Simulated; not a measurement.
# CaBr₂: crystal structure

CaBr₂, orthorhombic, space group Pnnm (No. 58), a = 6.504 Å, b = 6.847 Å and c = 4.296 Å. The picture shows the structure after relaxing cell and atoms with PBEsol.

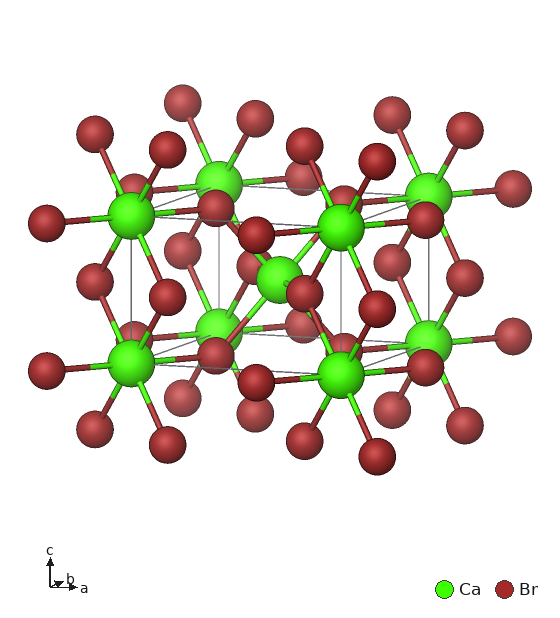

The frame is the conventional cell. Atoms beyond the cell are drawn where they complete the neighbours of those inside.

Around each Ca lie six Br, at the corners of an octahedron, 2.87–2.89 Å away. The CaBr₆ octahedra share edges and corners with one another. Each Br is bound to three Ca. Taken together, the bonds run through the whole crystal in three dimensions.

The conventional cell holds 2 formula units in 191.3 Å³, which makes a density of 3.47 g/cm³. The structure is taken as given: this run doesn't tell whether it is the form that the compound takes at room conditions.

Measured cost: 87 s on 1 thread of Arm Neoverse V1, shared host (cell relaxation, PBEsol, CaBr2, 6 atoms, k-mesh 4×4×6, cutoff 420 eV).
